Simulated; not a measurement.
Single-point calculation, with input and output: InPt3

System: InPt3 (Pm-3m, 4 atoms in the cell).
Method: DFT PBEsol, scalar-relativistic, plane waves, PAW, no spin polarisation.

The structure derives from an entry of the Crystallography Open Database.

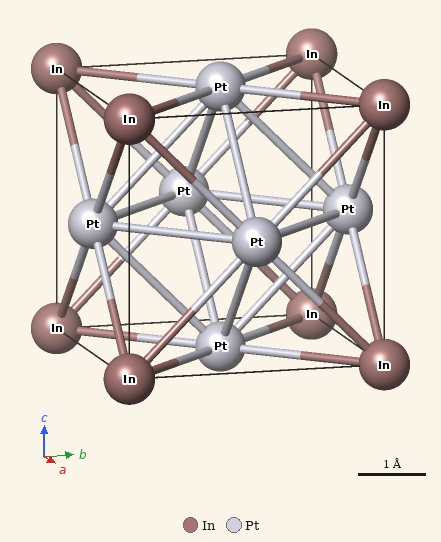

The structure as given in the input (ball-and-stick view of the cell of the calculation, seen slightly off an axis).

**Input**
```yaml
crystal:
  lattice:
    - [3.988, 0.0, 0.0]
    - [0.0, 3.988, 0.0]
    - [0.0, 0.0, 3.988]
  atoms:
    - { symbol: In, position: [0.0, 0.0, 0.0] }
    - { symbol: Pt, position: [0.5, 0.5, 0.0] }
    - { symbol: Pt, position: [0.0, 0.5, 0.5] }
    - { symbol: Pt, position: [0.5, 0.0, 0.5] }
basis:
  ecutwfc: 420
  fft_grid_basis: typed
kpoints:
  mp_grid: { grid: [8, 8, 8] }
hamiltonian:
  xc: pbesol
  pseudopotentials: { kind: paw }
scf:
  occupations: { method: gaussian, width: 0.05 }
output:
  forces: true
  stress: true
  eigenvalues: true
  bader: true
  write_density: true
  volumetric_format: npy
```

Command:
```bash
dft run input.yaml --threads 1 --pin off --max-ram 2560MiB --backend cpu --events-out ev --progress --plain --runs-dir out
```

**Output**
```
Engine: dft, aarch64-unknown-linux-gnu
Pseudopotentials: kind: paw
Pseudopotential: In, paw, valence charge 13, recommended cutoff 420 eV (normal), In.paw
Pseudopotential: Pt, paw, valence charge 18, recommended cutoff 420 eV (normal), Pt.paw
Functional definition: PBEsol
  exchange = pbesol_x
  correlation = pbesol_c
Crystal: 4 atoms, lattice volume = 63.426 Å³
Basis set: ecut = 420 eV, 1237 PW (Γ), exchange–correlation on 54×54×54 points (8 copies of the dense FFT grid, shifted against one another)
Bands: 41, of which v1, the nominal top of the filled ones, is band 34 counted from 1 (33 counted from 0)
Symmetry: 48 space group operations
Space group: Pm-3m (ITA 221), of the structure as read, at distance tolerance 4.0e-5 Å
k-points: 35 of 512
Non-local potential: In, projectors of the file, l = 0: 2, l = 1: 2, l = 2: 2, l = 3: 2
Non-local potential: Pt, projectors of the file, l = 0: 3, l = 1: 2, l = 2: 2, l = 3: 1
PAW form: soft (Blöchl's): semilocal exchange-correlation on the pseudo side does not see the compensation charge
PAW frozen core: In, regenerated for the run's functional, and the local potential with it (the file was generated under x = pbe(κ = 0.804, μ = 0.2195149727645171), c = pbe(β = 0.06672455060314922))
PAW frozen core: Pt, regenerated for the run's functional, and the local potential with it (the file was generated under x = pbe(κ = 0.804, μ = 0.2195149727645171), c = pbe(β = 0.06672455060314922))
PAW one-centre angular grid: In, 590 points (default); XC on 64 Gauss nodes
PAW one-centre angular grid: Pt, 590 points (default); XC on 64 Gauss nodes
Initial density: superposition of atomic densities (neutral atoms: chi_scale 0, normalization atom), corrected by the library's trained network
Initial wavefunctions: pseudopotential atomic-orbital guess
Functional: x = pbesol(κ = 0.804, μ = 0.12345679012345678), c = pbesol(β = 0.046)
SCF iter   1: F=—  HF=-42678.376943 eV  |F-HF|=—  |Δ(HF+E_count)|=         —  Δρ=1.03e-2  dr2=7.29e-2  ethr=1.77e-3  ⟨swp⟩=6.3  Hψ=5306  notcnv=0  defer=3
preconditioner: auto → Kerker (q_TF=auto, 2.753 Å⁻¹)  [metal: Δε(μ)=0.015 eV  Ē_g=11.627 eV  σ=0.050 eV  W_gap=0.17  n_scr=26 (ndim 8)  ℏωp=30.6 eV  f_vac=0.000  D(μ)=4.53/eV (n_scr^D=56)]
SCF iter   2: F=—  HF=-42678.365051 eV  |F-HF|=—  |Δ(HF+E_count)|=   1.19e-2  Δρ=5.08e-3  dr2=2.01e-2  ethr=1.09e-4  ⟨swp⟩=1.8  Hψ=1810  notcnv=0  defer=35
SCF iter   3: F=—  HF=-42678.360262 eV  |F-HF|=—  |Δ(HF+E_count)|=   4.79e-3  Δρ=8.69e-4  dr2=7.84e-4  ethr=3.00e-5  ⟨swp⟩=2.0  Hψ=1800  notcnv=0  defer=35
SCF iter   4: F=—  HF=-42678.360048 eV  |F-HF|=—  |Δ(HF+E_count)|=   2.14e-4  Δρ=1.81e-4  dr2=3.95e-5  ethr=1.17e-6  ⟨swp⟩=2.1  Hψ=1790  notcnv=0  defer=35
SCF iter   5: F=—  HF=-42678.360061 eV  |F-HF|=—  |Δ(HF+E_count)|=   1.33e-5  Δρ=5.20e-5  dr2=2.89e-6  ethr=5.90e-8  ⟨swp⟩=2.2  Hψ=1919  notcnv=0  defer=35
SCF iter   6: F=—  HF=-42678.360060 eV  |F-HF|=—  |Δ(HF+E_count)|=   9.39e-7  Δρ=1.32e-5  dr2=1.53e-7  ethr=4.31e-9  ⟨swp⟩=2.0  Hψ=1866  notcnv=0  defer=35
SCF iter   7: F=-42678.360060 eV  HF=-42678.360060 eV  |F-HF|=2.69e-9  |Δ(HF+E_count)|=   3.94e-8  Δρ=3.73e-6  dr2=7.67e-9  ethr=1.49e-10  ⟨swp⟩=8.3  Hψ=5680  notcnv=0
SCF 1 converged in 7 iterations: F = -42678.360060 eV  dr2 = 7.67e-9
  greatest PAW one-centre occupation: 1.000 electrons in one spin orbital (limit 2), on the Pt atom at site 2 (counted from 0), in its partial waves of l = 0
SCF converged after 7 iterations
Free energy (F): -42678.360060 eV
Harris-Foulkes:  -42678.360060 eV  (|F-HF|=2.69e-9)
Internal energy: -42678.354776 eV  (E = F + TS)
E sigma→0 (E₀):  -42678.357418 eV
Entropy (-TS):   -0.005284 eV (-1.321 meV/atom)
Fermi energy:    20.793166 eV
--- Per-component energies (eV) ---
  E_band       = -397.015016
  E_kinetic    = 2162.957748
  E_local      = -5497.738271  (includes V_loc(G=0)·N_el)
  E_nonlocal   = 978.755157
  E_hartree    = 2074.380363
  E_xc         = -996.421543
  E_vxc        = -1009.845742  (∫ρ·V_xc dr)
  E_paw        = -32035.769387  (= ΣΔE_a)
  E_vpaw       = -1179.903907  (= ΣTr[D̂ρ^β])
  E_aug_tail   = 0.000590  (compensation charges beyond the density's cutoff)
  E_ewald      = -9365.616279
  E_core_change = 1.096846  (= ΣΔE_core)
  E_smearing   = -0.005284  (= −TS)
  E_closure    = -0.000000  (closes the sum)
  Σ components = -42678.360060   (vs F -42678.360060, Δ=0.00e0)
--- Forces (eV/Å), atoms counted from 1 ---
  atom   1  In    -0.00000000     0.00000000     0.00000000
  atom   2  Pt     0.00000000     0.00000000     0.00000000
  atom   3  Pt     0.00000000    -0.00000000    -0.00000000
  atom   4  Pt     0.00000000    -0.00000000    -0.00000000
  max |Σ_I F_I| component: 1.77e-28 eV/Å
--- Stress (GPa, compression-positive) ---
        0.859970      -0.000000       0.000000
        0.000000       0.859970       0.000000
        0.000000       0.000000       0.859970
  P = ⅓ Tr σ = 0.8600 GPa (8.600 kbar)
--- Band table (eV; the first three rows and the last of 35) ---
  k-point 0: bands = ["-77.4265", "-77.4004", "-77.4004", "-31.7530", "-31.7530", "-31.7530", "-31.5832", "-31.5832", "-31.5832", "-31.4857", "-31.4857", "-31.4857", "6.4922", "6.4922", "6.5564", "6.5564", "6.5564", "10.1431", "14.0581", "15.5607", "15.5607", "15.5607", "15.7641", "15.7641", "18.7488", "18.7488", "18.7488", "19.9567", "19.9567", "20.8119", "21.0595", "21.0595", "21.0595", "21.2903", "21.2903", "21.2903", "26.5080", "27.8618", "27.8618", "29.9757", "29.9757"]
  k-point 1: bands = ["-77.4256", "-77.4013", "-77.4004", "-31.7474", "-31.7474", "-31.7434", "-31.5848", "-31.5848", "-31.5836", "-31.4964", "-31.4900", "-31.4900", "6.5030", "6.5141", "6.5591", "6.5662", "6.5662", "10.3320", "14.1761", "15.5884", "15.6307", "15.6307", "15.6526", "15.9038", "18.4718", "18.4718", "18.6802", "19.6711", "19.9439", "20.3666", "20.3666", "20.3908", "20.6426", "21.2908", "22.2729", "22.2729", "26.4576", "27.7945", "28.3799", "30.0502", "30.0502"]
  k-point 2: bands = ["-77.4232", "-77.4037", "-77.4004", "-31.7322", "-31.7322", "-31.7158", "-31.5899", "-31.5899", "-31.5846", "-31.5268", "-31.5004", "-31.5004", "6.5289", "6.5655", "6.5673", "6.5902", "6.5902", "10.8881", "14.4430", "15.2836", "15.6600", "15.8164", "15.8164", "16.3050", "17.9714", "17.9714", "18.5118", "18.7405", "19.5403", "19.6486", "19.6486", "19.8344", "20.2354", "21.2920", "23.6588", "23.6588", "25.6827", "27.6224", "29.5545", "29.5545", "30.0283"]
  k-point 34: bands = ["-77.4091", "-77.4091", "-77.4091", "-31.8436", "-31.7189", "-31.7189", "-31.7189", "-31.5060", "-31.5060", "-31.4903", "-31.4903", "-31.4903", "6.4933", "6.4933", "6.4933", "6.7061", "6.7061", "12.8671", "14.9235", "14.9235", "14.9235", "17.1744", "17.1744", "17.1744", "18.7011", "18.7011", "18.7011", "18.7283", "18.7283", "18.7283", "19.2619", "19.2619", "20.4066", "20.8579", "20.8579", "20.8579", "24.0043", "25.0719", "25.0719", "25.0719", "34.3739"]
--- Bader charges: 4 sites ---
  site symbol  charge [e]  shift [e]
     0     In      1.0540     0.0011
     1     Pt     -0.3513     0.0004
     2     Pt     -0.3513     0.0004
     3     Pt     -0.3513     0.0004
  estimated error of the sums over rays = 1.2e-4 e
```

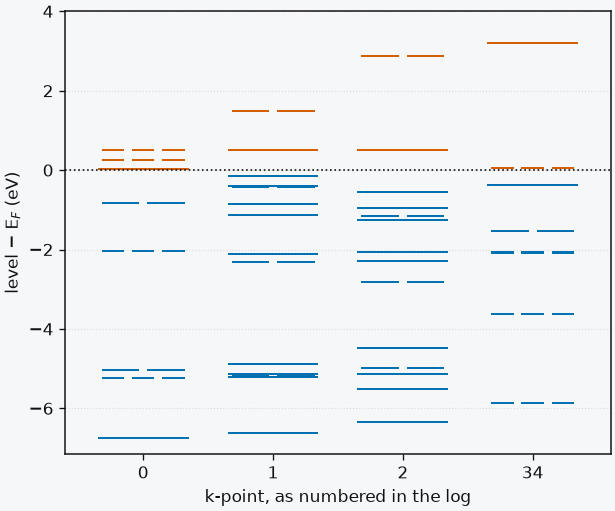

Kohn–Sham levels near the Fermi level (dotted) at the few k-points that the log prints; levels within 0.02 eV of each other stand side by side. The system is metallic on the full mesh.

**Results in brief**

- outcome: converged
- space group (tolerance 0.01 Å): Pm-3m (221)
- electrons treated: 67
- free energy: −42678.3601 eV
- Fermi energy: 20.793 eV
- gap on the k-point mesh: none (metallic)
- pressure: 0.86 GPa
- largest force (length of the vector): under 0.001 eV/Å
- hardware: 1 thread of Arm Neoverse N1, 98 GiB of memory available, shared host
- wall time: 37 s
- peak memory: 0.35 GiB

**Remarks**

Spin–orbit coupling is left out, which matters for Pt.
